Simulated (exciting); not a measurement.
The S K edge of atom 2 in SnS2 (Berndtite-2T), space group P-3m1, with nearest neighbours 3 Sn at 2.56 Å (site symmetry 3m), was computed at 2 levels: exchange and screened direct term (singlet BSE) and independent particles. Common settings: exciting, all-electron LAPW+lo, PBEsol, 5×5×2 shifted k points, 25 conduction bands, |G+q| up to 3 bohr⁻¹, full RPA screening with nempty = 50, Lorentzian half width 0.45 eV.

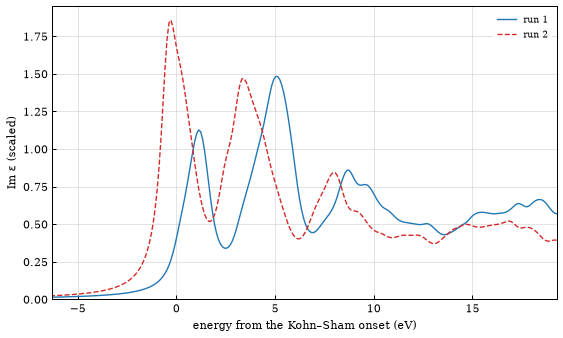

Energy from the Kohn–Sham onset, core level to the lowest empty state found on the meshes used; all runs on one relative scale.

The database entry behind the starting cell differs from later determinations by our own check (c about 0.5 % short), so it need not match the best structure at ambient conditions.

Q: Which run is which, and why?

Run 1: independent particles; highest local maximum in the window at 5.0 eV. Run 2: exchange and screened direct term (singlet BSE); highest local maximum in the window at -0.3 eV. The attractive direct term pulls weight down: the curves pass 0.28 at -0.2 and -1.6 eV in the order of the runs. Fine structure above the first lines is partly noise of the 50-point mesh.

Measured cost of this study's runs, whether or not they are used above (exciting, PBEsol, LAPW, SnS2, 3 atoms, k-mesh 5×5×2), on shared hosts:

| run | empty bands | hardware | runs | wall time |
| --- | --- | --- | --- | --- |
| SCF | – | 2 MPI ranks of Arm Neoverse V1 | 2 | 24 to 28 s each |
| core-level BSE | 25 | 2 MPI ranks of Arm Neoverse V1 | 1 | 14 min |
| independent-particle core spectrum, from stored matrix elements | 25 | 2 threads of Arm Neoverse V1 | 1 | 3 s |

Each time is that of one step. Some steps read the files of earlier runs, which need not all be listed here.

[Hosts, paths, dates, database ids (printed as entryN), source tags and the programs' standing remarks are cut or masked in the printed files.]
